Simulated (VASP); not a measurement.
# Gap, carriers and strain in AlN, part 8 of 9

Aim: the gap of AlN, the masses at its band edges and their response to strain. The start is a cell from a database of measured crystal structures.

VASP 6.6.1, plane waves and PAW; the level of theory is named at each step.

So far, least gap on mesh and path (eV): step 3 (bands on a dense mesh) 4.22; step 6 (k-mesh 10×10×6, points per path segment 16) 4.22; step 8 (k-mesh 10×10×6, points per path segment 16, strain hydrostatic …) 4.35; step 12 (k-mesh 10×10×6, points per path segment 16, strain along x -0.5 …) 4.27; step 18 (k-mesh 10×10×6, points per path segment 16, strain along y 0.5 %) 4.16.

The database entry behind the starting cell differs from later determinations by our own check (inner coordinate u about 0.002 short), so it need not match the best structure at ambient conditions.

### 19. Strained cell, atoms relaxed

Level of this step: LDA; plane waves and PAW (Al, N) (VASP).

INCAR

```
SYSTEM = AlN
PREC = Accurate
ENCUT = 520
EDIFF = 1E-06
NELM = 100
ISMEAR = 0
SIGMA = 0.02
LREAL = .FALSE.
ALGO = Normal
GGA = CA
NBANDS = 14
LORBIT = 11
LWAVE = .FALSE.
LCHARG = .FALSE.
KPAR = 4
IBRION = 2
NSW = 30
ISIF = 2
EDIFFG = -0.003
```

POSCAR

```
AlN
1.0
    3.1130000000      0.0000000000      0.0000000000
   -1.5565000000      2.6959370000      0.0000000000
    0.0000000000      0.0000000000      4.9560950000
Al N
2 2
Direct
    0.3333330000      0.6666670000      0.9990641187
    0.6666670000      0.3333330000      0.4990641187
    0.3333330000      0.6666670000      0.3809358813
    0.6666670000      0.3333330000      0.8809358813
```

KPOINTS

```
Automatic mesh
0
Gamma
10 10 6
0 0 0
```

PAW data sets: Al and N (LDA family, release 64).

On the command line:

```sh
mpirun -np 4 vasp_std
```

The log of the run:

```text
[... set-up lines as in an earlier step ...]
 entering main loop
       N       E                     dE             d eps       ncg     rms          rms(c)
DAV:   1     0.423416570192E+02    0.42342E+02   -0.74568E+03  1568   0.102E+03
DAV:   2    -0.344131866447E+02   -0.76755E+02   -0.69440E+02  2250   0.191E+02
DAV:   3    -0.378787371973E+02   -0.34656E+01   -0.34495E+01  2120   0.427E+01
DAV:   4    -0.378991045092E+02   -0.20367E-01   -0.20365E-01  1754   0.401E+00
[...]
DAV:  10    -0.328342976590E+02   -0.16990E-03   -0.77750E-04  1802   0.195E-01    0.110E-01
DAV:  11    -0.328342433695E+02    0.54290E-04   -0.11578E-04  1988   0.851E-02    0.209E-02
DAV:  12    -0.328342430067E+02    0.36280E-06   -0.18940E-06  1750   0.112E-02
   1 F= -.32834243E+02 E0= -.32834243E+02  d E =-.328342E+02
[...]
N       E                     dE             d eps       ncg     rms          rms(c)
DAV:   1    -0.328345309708E+02   -0.28760E-03   -0.75973E-02  1598   0.220E+00    0.467E-02
DAV:   2    -0.328345629834E+02   -0.32013E-04   -0.94640E-04  2042   0.233E-01    0.277E-02
DAV:   3    -0.328345321690E+02    0.30814E-04   -0.38443E-05  1802   0.643E-02    0.788E-03
DAV:   4    -0.328345321605E+02    0.85607E-08   -0.18244E-05  1958   0.311E-02    0.462E-03
DAV:   5    -0.328345320458E+02    0.11464E-06   -0.55467E-07  1060   0.631E-03
   2 F= -.32834532E+02 E0= -.32834532E+02  d E =-.289039E-03
 trial-energy change:   -0.000289  1 .order   -0.000283   -0.000740    0.000174
 step:   0.8157(harm=  0.8095)  dis= 0.00244  next Energy=   -32.834548 (dE=-0.305E-03)
[...]
N       E                     dE             d eps       ncg     rms          rms(c)
DAV:   1    -0.328345429970E+02   -0.10837E-04   -0.25724E-03  1586   0.404E-01    0.867E-03
DAV:   2    -0.328345438303E+02   -0.83325E-06   -0.30872E-05  2030   0.426E-02    0.517E-03
DAV:   3    -0.328345427195E+02    0.11108E-05   -0.12878E-06  1314   0.123E-02    0.140E-03
DAV:   4    -0.328345427389E+02   -0.19451E-07   -0.76617E-07   958   0.662E-03
   3 F= -.32834543E+02 E0= -.32834543E+02  d E =-.299732E-03
[...]
reached required accuracy - stopping structural energy minimisation
```

Elapsed: 19 s, on 4 MPI ranks of AMD EPYC 7R43, shared host; peak memory 0.48 GiB.

From OUTCAR (step 19):

```text
  Total       -0.9826502     -0.9826502     -0.5293704      0.0000000      0.0000000     -0.0000000
  in kB      -37.8513228    -37.8513205    -20.3911506      0.0000000      0.0000000     -0.0000000
  external PRESSURE =     -32.0312646 kB  Pullay stress =       0.0000000 kB

 POSITION                                       TOTAL-FORCE (eV/Angst)
 -----------------------------------------------------------------------------------
     -0.00000      1.79729      4.94902        -0.000000      0.000000      0.000169
      1.55650      0.89864      2.47097        -0.000000     -0.000000      0.000169
     -0.00000      1.79729      1.89039        -0.000000     -0.000000     -0.000169
      1.55650      0.89864      4.36844         0.000000      0.000000     -0.000169
 -----------------------------------------------------------------------------------
    total drift:                               -0.000849      0.000490      0.001703

  FREE ENERGIE OF THE ION-ELECTRON SYSTEM (eV)
  ---------------------------------------------------
  free  energy   TOTEN  =       -32.8345427389 eV

  energy  without entropy=      -32.8345427389  energy(sigma->0) =      -32.83454274

[... 2 parts as in an earlier step ...]

[... 2 further parts left out ...]
[key lines of the parts left out:]
E-fermi :   6.1089
```

### 20. Bands of the strained cell

Edit INCAR of step 19 so:

```diff
@@ -10,3 +10,3 @@
 GGA = CA
-NBANDS = 14
+NBANDS = 22
 LORBIT = 11
@@ -15,5 +15,2 @@
 KPAR = 4
-IBRION = 2
-NSW = 30
 ISIF = 2
-EDIFFG = -0.003
```

POSCAR

```
AlN
1.0
    3.1130000000      0.0000000000      0.0000000000
   -1.5565000000      2.6959370000      0.0000000000
    0.0000000000      0.0000000000      4.9560950000
Al N
2 2
Direct
    0.3333330000      0.6666670000      0.9985725784
    0.6666670000      0.3333330000      0.4985725784
    0.3333330000      0.6666670000      0.3814274216
    0.6666670000      0.3333330000      0.8814274216
```

KPOINTS is that of step 19.

KPOINTS_OPT

```
Line mode
16
Line-mode
Reciprocal
  0.00000000   0.00000000   0.00000000 GAMMA
  0.50000000   0.00000000   0.00000000 M

  0.50000000   0.00000000   0.00000000 M
  0.33333333   0.33333333   0.00000000 K

  0.33333333   0.33333333   0.00000000 K
  0.00000000   0.00000000   0.00000000 GAMMA

  0.00000000   0.00000000   0.00000000 GAMMA
  0.00000000   0.00000000   0.50000000 A

  0.00000000   0.00000000   0.50000000 A
  0.50000000   0.00000000   0.50000000 L

  0.50000000   0.00000000   0.50000000 L
  0.33333333   0.33333333   0.50000000 H

  0.33333333   0.33333333   0.50000000 H
  0.00000000   0.00000000   0.50000000 A

  0.50000000   0.00000000   0.50000000 L
  0.50000000   0.00000000   0.00000000 M

  0.33333333   0.33333333   0.00000000 K
  0.33333333   0.33333333   0.50000000 H
```

On the command line:

```sh
mpirun -np 4 vasp_std
```

The log of the run:

```text
[... set-up lines as in an earlier step ...]
 entering main loop
       N       E                     dE             d eps       ncg     rms          rms(c)
DAV:   1     0.317425178672E+02    0.31743E+02   -0.68068E+03  2464   0.650E+02
DAV:   2    -0.353172796697E+02   -0.67060E+02   -0.63048E+02  2986   0.150E+02
DAV:   3    -0.378859731587E+02   -0.25687E+01   -0.25541E+01  3086   0.266E+01
DAV:   4    -0.378983270493E+02   -0.12354E-01   -0.12353E-01  2830   0.218E+00
[...]
DAV:  10    -0.328346313074E+02   -0.21015E-03   -0.82204E-04  2680   0.149E-01    0.162E-01
DAV:  11    -0.328345437174E+02    0.87590E-04   -0.11576E-04  2968   0.646E-02    0.269E-02
DAV:  12    -0.328345429076E+02    0.80987E-06   -0.21013E-06  2838   0.839E-03
   1 F= -.32834543E+02 E0= -.32834543E+02  d E =-.367565E-18
 Start KPOINTS_OPT (optional k-point list driver)
k-point batch [1-56\144]
       N       E                     dE             ncg
DAV:   1     0.426139591154E+04   -0.16969E+05     2464
DAV:   2     0.877614138853E+03   -0.33838E+04     3064
DAV:   3     0.740950823903E+03   -0.13666E+03     3106
DAV:   4     0.740285625781E+03   -0.66520E+00     2818
DAV:   5     0.740278926416E+03   -0.66994E-02     3010
DAV:   6     0.740278827328E+03   -0.99088E-04     2782
DAV:   7     0.740278825845E+03   -0.14837E-05     2592
DAV:   8     0.740278825659E+03   -0.18575E-06     2032
[...]
k-point batch [113-144\144]
       N       E                     dE             ncg
DAV:   1     0.147686940852E+05   -0.19472E+05     1408
DAV:   2     0.129461829072E+05   -0.18225E+04     1802
DAV:   3     0.128783779954E+05   -0.67805E+02     1772
DAV:   4     0.128780269163E+05   -0.35108E+00     1648
DAV:   5     0.128780232312E+05   -0.36851E-02     1738
DAV:   6     0.128780231767E+05   -0.54547E-04     1662
DAV:   7     0.128780231759E+05   -0.80779E-06     1452
```

Wall time 36 s (4 MPI ranks); peak memory 0.61 GiB; 2.3 min of CPU time.

From OUTCAR (step 20):

```text
  Total       -0.9895718     -0.9895718     -0.5368626      0.0000000      0.0000000      0.0000000
  in kB      -38.1179406    -38.1179383    -20.6797502      0.0000000      0.0000000      0.0000000
  external PRESSURE =     -32.3052097 kB  Pullay stress =       0.0000000 kB

 POSITION                                       TOTAL-FORCE (eV/Angst)
 -----------------------------------------------------------------------------------
     -0.00000      1.79729      4.94902        -0.000000      0.000000      0.000458
      1.55650      0.89864      2.47097        -0.000000     -0.000000      0.000458
     -0.00000      1.79729      1.89039        -0.000000      0.000000     -0.000458
      1.55650      0.89864      4.36844         0.000000      0.000000     -0.000458
 -----------------------------------------------------------------------------------
    total drift:                               -0.000849      0.000490      0.000887

  FREE ENERGIE OF THE ION-ELECTRON SYSTEM (eV)
  ---------------------------------------------------
  free  energy   TOTEN  =       -32.8345429076 eV

  energy  without entropy=      -32.8345429076  energy(sigma->0) =      -32.83454291

[... 2 parts as in an earlier step ...]

[... 1 further part left out ...]
[key lines of the parts left out:]
E-fermi :   6.0807
```

The electronic bands at the labelled points (eV, zero at the valence-band top; v1 is the highest filled band, c1 the lowest empty one):

| point | v4 | v3 | v2 | v1 | c1 | c2 | c3 | c4 |
| --- | --- | --- | --- | --- | --- | --- | --- | --- |
| Γ | -0.94 | -0.27 | -0.27 | 0.00 | 4.23 | 6.49 | 10.51 | 10.88 |
| M | -3.42 | -2.18 | -1.84 | -0.74 | 5.61 | 5.70 | 8.08 | 10.14 |
| K | -3.86 | -2.51 | -2.45 | -2.45 | 4.90 | 8.19 | 9.52 | 9.52 |
| Γ | -0.94 | -0.27 | -0.27 | 0.00 | 4.23 | 6.49 | 10.51 | 10.88 |
| A | -0.61 | -0.61 | -0.61 | -0.61 | 6.40 | 6.40 | 10.16 | 10.16 |
| L | -1.54 | -1.54 | -1.39 | -1.39 | 5.19 | 5.19 | 9.07 | 9.07 |
| H | -3.96 | -3.96 | -0.81 | -0.81 | 7.29 | 7.29 | 7.71 | 7.71 |
| A | -0.61 | -0.61 | -0.61 | -0.61 | 6.40 | 6.40 | 10.16 | 10.16 |
| jump to L | -1.54 | -1.54 | -1.39 | -1.39 | 5.19 | 5.19 | 9.07 | 9.07 |
| M | -3.42 | -2.18 | -1.84 | -0.74 | 5.61 | 5.70 | 8.08 | 10.14 |
| jump to K | -3.86 | -2.51 | -2.45 | -2.45 | 4.90 | 8.19 | 9.52 | 9.52 |
| H | -3.96 | -3.96 | -0.81 | -0.81 | 7.29 | 7.29 | 7.71 | 7.71 |

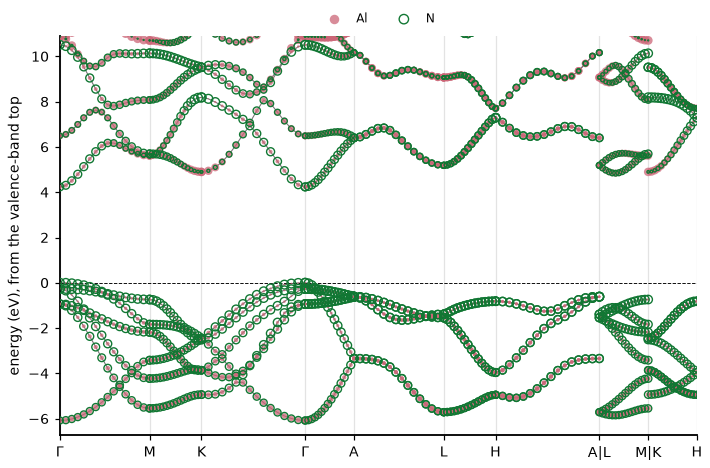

Electronic bands along the path; dots are coloured as in the legend, and their area grows with the weight.

Between step 6 and this run (strain along z -0.5 %) the value for the least gap on mesh and path moves from 4.22 eV to 4.23 eV.

### 21. Strained cell, atoms relaxed

Edit INCAR of step 20 so:

```diff
@@ -10,3 +10,3 @@
 GGA = CA
-NBANDS = 22
+NBANDS = 14
 LORBIT = 11
@@ -15,2 +15,5 @@
 KPAR = 4
+IBRION = 2
+NSW = 30
 ISIF = 2
+EDIFFG = -0.003
```

POSCAR

```
AlN
1.0
    3.1130000000      0.0000000000      0.0000000000
   -1.5565000000      2.6959370000      0.0000000000
    0.0000000000      0.0000000000      5.0059050000
Al N
2 2
Direct
    0.3333330000      0.6666670000      0.9990641187
    0.6666670000      0.3333330000      0.4990641187
    0.3333330000      0.6666670000      0.3809358813
    0.6666670000      0.3333330000      0.8809358813
```

KPOINTS is that of step 20.

On the command line:

```sh
mpirun -np 4 vasp_std
```

The log of the run:

```text
[... set-up lines as in an earlier step ...]
 entering main loop
       N       E                     dE             d eps       ncg     rms          rms(c)
DAV:   1     0.428045997746E+02    0.42805E+02   -0.74710E+03  1568   0.102E+03
DAV:   2    -0.342012346466E+02   -0.77006E+02   -0.70505E+02  2220   0.196E+02
DAV:   3    -0.378255160757E+02   -0.36243E+01   -0.36083E+01  2126   0.438E+01
DAV:   4    -0.378473064832E+02   -0.21790E-01   -0.21788E-01  1772   0.414E+00
[...]
DAV:  10    -0.328246078760E+02   -0.17029E-03   -0.76546E-04  1796   0.194E-01    0.111E-01
DAV:  11    -0.328245545593E+02    0.53317E-04   -0.11093E-04  2018   0.837E-02    0.211E-02
DAV:  12    -0.328245541252E+02    0.43411E-06   -0.20418E-06  1774   0.115E-02
   1 F= -.32824554E+02 E0= -.32824554E+02  d E =-.328246E+02
[...]
N       E                     dE             d eps       ncg     rms          rms(c)
DAV:   1    -0.328248033077E+02   -0.24875E-03   -0.62330E-02  1586   0.199E+00    0.417E-02
DAV:   2    -0.328248301548E+02   -0.26847E-04   -0.77195E-04  2018   0.211E-01    0.249E-02
DAV:   3    -0.328248056008E+02    0.24554E-04   -0.30068E-05  1840   0.569E-02    0.732E-03
DAV:   4    -0.328248054350E+02    0.16582E-06   -0.14766E-05  1940   0.281E-02    0.413E-03
DAV:   5    -0.328248053601E+02    0.74881E-07   -0.47503E-07  1054   0.577E-03
   2 F= -.32824805E+02 E0= -.32824805E+02  d E =-.251235E-03
 trial-energy change:   -0.000251  1 .order   -0.000250   -0.000609    0.000108
 step:   0.8487(harm=  0.8487)  dis= 0.00230  next Energy=   -32.824812 (dE=-0.258E-03)
[...]
N       E                     dE             d eps       ncg     rms          rms(c)
DAV:   1    -0.328248135068E+02   -0.80718E-05   -0.14235E-03  1598   0.300E-01    0.647E-03
DAV:   2    -0.328248139205E+02   -0.41371E-06   -0.16927E-05  2018   0.316E-02    0.383E-03
DAV:   3    -0.328248133046E+02    0.61592E-06   -0.72729E-07  1132   0.923E-03
   3 F= -.32824813E+02 E0= -.32824813E+02  d E =-.259179E-03
[...]
reached required accuracy - stopping structural energy minimisation
```

The job ended after 16 s (4 MPI ranks; peak memory 0.43 GiB).

Parts of OUTCAR (step 21):

```text
  Total       -1.2486078     -1.2486077     -1.4676545      0.0000000      0.0000000      0.0000000
  in kB      -47.6173425    -47.6173396    -55.9709854      0.0000000      0.0000000      0.0000000
  external PRESSURE =     -50.4018892 kB  Pullay stress =       0.0000000 kB

 POSITION                                       TOTAL-FORCE (eV/Angst)
 -----------------------------------------------------------------------------------
     -0.00000      1.79729      5.00352        -0.000000      0.000000      0.000072
      1.55650      0.89864      2.50057         0.000000      0.000000      0.000072
     -0.00000      1.79729      1.90463        -0.000000     -0.000000     -0.000072
      1.55650      0.89864      4.40758         0.000000      0.000000     -0.000072
 -----------------------------------------------------------------------------------
    total drift:                               -0.000851      0.000492      0.001665

  FREE ENERGIE OF THE ION-ELECTRON SYSTEM (eV)
  ---------------------------------------------------
  free  energy   TOTEN  =       -32.8248133046 eV

  energy  without entropy=      -32.8248133046  energy(sigma->0) =      -32.82481330

[... 2 parts as in an earlier step ...]

[... 2 further parts left out ...]
[key lines of the parts left out:]
E-fermi :   5.9378
```

### 22. Bands of the strained cell

Edit INCAR of step 21 so:

```diff
@@ -10,3 +10,3 @@
 GGA = CA
-NBANDS = 14
+NBANDS = 22
 LORBIT = 11
@@ -15,5 +15,2 @@
 KPAR = 4
-IBRION = 2
-NSW = 30
 ISIF = 2
-EDIFFG = -0.003
```

POSCAR

```
AlN
1.0
    3.1130000000      0.0000000000      0.0000000000
   -1.5565000000      2.6959370000      0.0000000000
    0.0000000000      0.0000000000      5.0059050000
Al N
2 2
Direct
    0.3333330000      0.6666670000      0.9995234435
    0.6666670000      0.3333330000      0.4995234435
    0.3333330000      0.6666670000      0.3804765565
    0.6666670000      0.3333330000      0.8804765565
```

KPOINTS is that of step 21.

KPOINTS_OPT is that of step 20.

On the command line:

```sh
mpirun -np 4 vasp_std
```

The log of the run:

```text
[... set-up lines as in an earlier step ...]
 entering main loop
       N       E                     dE             d eps       ncg     rms          rms(c)
DAV:   1     0.312701943818E+02    0.31270E+02   -0.68439E+03  2464   0.648E+02
DAV:   2    -0.353315531628E+02   -0.66602E+02   -0.62728E+02  3040   0.149E+02
DAV:   3    -0.378354376326E+02   -0.25039E+01   -0.24888E+01  3096   0.264E+01
DAV:   4    -0.378479193060E+02   -0.12482E-01   -0.12481E-01  2854   0.218E+00
[...]
DAV:  10    -0.328249053135E+02   -0.21542E-03   -0.84137E-04  2662   0.151E-01    0.167E-01
DAV:  11    -0.328248143682E+02    0.90945E-04   -0.11925E-04  2968   0.655E-02    0.277E-02
DAV:  12    -0.328248134899E+02    0.87831E-06   -0.21394E-06  2822   0.844E-03
   1 F= -.32824813E+02 E0= -.32824813E+02  d E =-.682512E-13
 Start KPOINTS_OPT (optional k-point list driver)
k-point batch [1-56\144]
       N       E                     dE             ncg
DAV:   1     0.422657462384E+04   -0.17890E+05     2464
DAV:   2     0.814581291655E+03   -0.34120E+04     3078
DAV:   3     0.672137473986E+03   -0.14244E+03     3066
DAV:   4     0.671437593859E+03   -0.69988E+00     2794
DAV:   5     0.671430616432E+03   -0.69774E-02     3034
DAV:   6     0.671430512399E+03   -0.10403E-03     2776
DAV:   7     0.671430510802E+03   -0.15971E-05     2578
DAV:   8     0.671430510614E+03   -0.18771E-06     1892
[...]
k-point batch [113-144\144]
       N       E                     dE             ncg
DAV:   1     0.146385413586E+05   -0.19549E+05     1408
DAV:   2     0.128487886082E+05   -0.17898E+04     1806
DAV:   3     0.127820616212E+05   -0.66727E+02     1762
DAV:   4     0.127817237747E+05   -0.33785E+00     1624
DAV:   5     0.127817201928E+05   -0.35819E-02     1758
DAV:   6     0.127817201391E+05   -0.53763E-04     1594
DAV:   7     0.127817201382E+05   -0.80958E-06     1476
```

The job ended after 33 s (4 MPI ranks; peak memory 0.63 GiB).

Parts of OUTCAR (step 22):

```text
  Total       -1.2551628     -1.2551627     -1.4763657      0.0000000      0.0000000      0.0000000
  in kB      -47.8673282    -47.8673252    -56.3031968      0.0000000      0.0000000      0.0000000
  external PRESSURE =     -50.6792834 kB  Pullay stress =       0.0000000 kB

 POSITION                                       TOTAL-FORCE (eV/Angst)
 -----------------------------------------------------------------------------------
     -0.00000      1.79729      5.00352        -0.000000      0.000000      0.000360
      1.55650      0.89864      2.50057         0.000000     -0.000000      0.000360
     -0.00000      1.79729      1.90463        -0.000000     -0.000000     -0.000360
      1.55650      0.89864      4.40758         0.000000      0.000000     -0.000360
 -----------------------------------------------------------------------------------
    total drift:                               -0.000851      0.000491      0.000671

  FREE ENERGIE OF THE ION-ELECTRON SYSTEM (eV)
  ---------------------------------------------------
  free  energy   TOTEN  =       -32.8248134899 eV

  energy  without entropy=      -32.8248134899  energy(sigma->0) =      -32.82481349

[... 2 parts as in an earlier step ...]

[... 1 further part left out ...]
[key lines of the parts left out:]
E-fermi :   5.8966
```

The run ends at a pressure of -5.07 GPa, with forces up to 3.6e-4 eV/Å.

### 23. Deformation of the gap

This step: gap under strain, LDA; plane waves and PAW (VASP 6.6.1).

The slopes are differences of the gaps above.

Derived from the runs above.

Linear strain along the axis, or along all three; slopes differ where strain splits an edge or moves it to another point. Gap under strain:

| strain | gap at -0.5 % (eV) | gap unstrained (eV) | gap at +0.5 % (eV) | slope under compression (eV per unit strain) | slope under tension (eV per unit strain) |
| --- | --- | --- | --- | --- | --- |
| hydrostatic | 4.349 | 4.217 | 4.088 | -26.3 | -25.96 |
| along x | 4.274 | 4.217 | 4.16 | -11.4 | -11.4 |
| along y | 4.274 | 4.217 | 4.16 | -11.42 | -11.4 |
| along z | 4.234 | 4.217 | 4.199 | -3.32 | -3.64 |

(Continued in part 9 of 9.)

[Lines on the potential files, build, host, timing and source positions are cut from VASP's logs without a mark.]

[Logs are printed without paths, hosts, clocks, repeated set-up lines and the standing remarks that a program may print on its own settings, such as how far it seeks lower states.]

[Hosts, paths, dates, database ids (printed as entryN), source tags and the programs' standing remarks are cut or masked in the printed files.]

[In band tables of VASP the shares of atoms and orbitals are scaled to a sum of 1 inside the atoms' spheres.]
